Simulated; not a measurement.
Input file:

```
crystal:
  lattice:
    - [3.6045556964, 0.0, 0.0]
    - [-1.8022778482, 3.1216368024, 0.0]
    - [0.0, 0.0, 21.3566767842]
  atoms:
    - { symbol: O, position: [0.0, 0.0, 0.1872950572] }
    - { symbol: Hf, position: [0.6666666667, 0.3333333333, 0.221746899] }
    - { symbol: O, position: [0.3333333333, 0.6666666667, 0.2561987408] }
    - { symbol: O, position: [0.6666666667, 0.3333333333, 0.3199521626] }
    - { symbol: Hf, position: [0.3333333333, 0.6666666667, 0.3546144937] }
    - { symbol: O, position: [0.0, 0.0, 0.3912910641] }
    - { symbol: Co, position: [0.0, 0.0, 0.5781178836], spin: 3.0 }
basis:
  ecutwfc: 420
kpoints:
  mp_grid: { grid: [9, 9, 1] }
hamiltonian:
  xc: pbe
scf:
  occupations: { method: gaussian, width: 0.05 }
output:
  forces: true
  eigenvalues: true
  populations: true
  write_density: true
  write_potential: true
  elf: true
  volumetric_format: npy
magnetization:
  spin_polarized: true
efield:
  axis: 3
  dipole_correction: true
  ramp_width: 0.04
```

Command:

```sh
dft run input.yaml --threads 2 --pin off --max-ram 6144MiB --backend cpu --events-out ev --progress --plain --runs-dir out
```

Not relaxed (largest force 0.5 eV/Å); spin-polarised.

These are results of DFT PBE, scalar-relativistic, plane waves, PAW, not measurements.

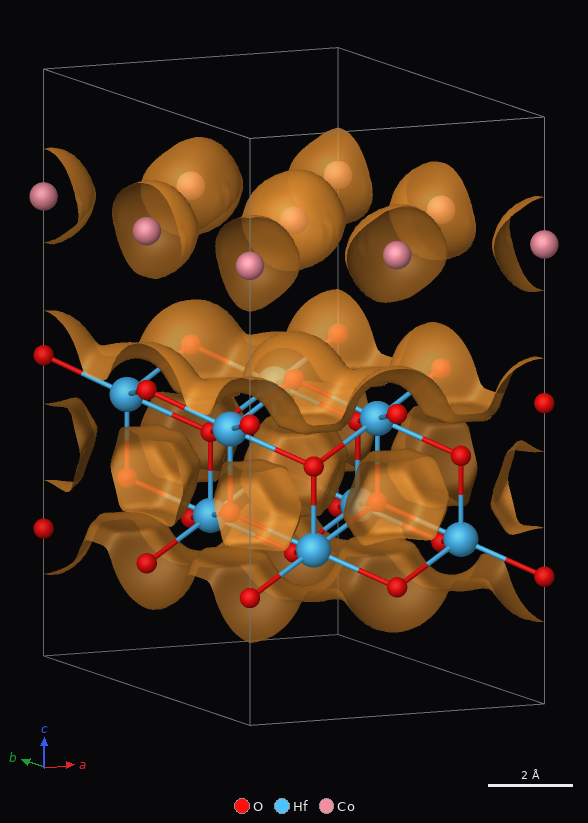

Hf2CoO4 (slab). Isosurface of the valence pseudo-density at 0.15 e/Å³ (orange), seen at an oblique angle. Sticks mark near contacts.

Core electrons are frozen (PAW), and the valence fields are smoothed inside the atomic spheres.

Question: How is the density connected at this value?

Answer: At this value the density is joined into sheets; it holds about 95 % of the electrons treated as valence (semicore included). It bridges the shortest Hf–O (2.10 Å) and Hf–O (2.21 Å) contacts, where the density stays above the isovalue. It is pinched off along the shortest Co–Co (3.60 Å) contacts. On the grid the lowest density along these lines, outside the cores, is 0.72 e/Å³ (Hf–O, 2.10 Å), 0.07 e/Å³ (Co–Co, 3.60 Å) and 0.54 e/Å³ (Hf–O, 2.21 Å).

The PBE single point behind this (7 atoms in its input) needed 3.4 min (wall time) on 2 threads of AMD EPYC 9R45 (Zen 5), with a peak memory of 2.5 GiB. The host was shared, and the program was a development build.
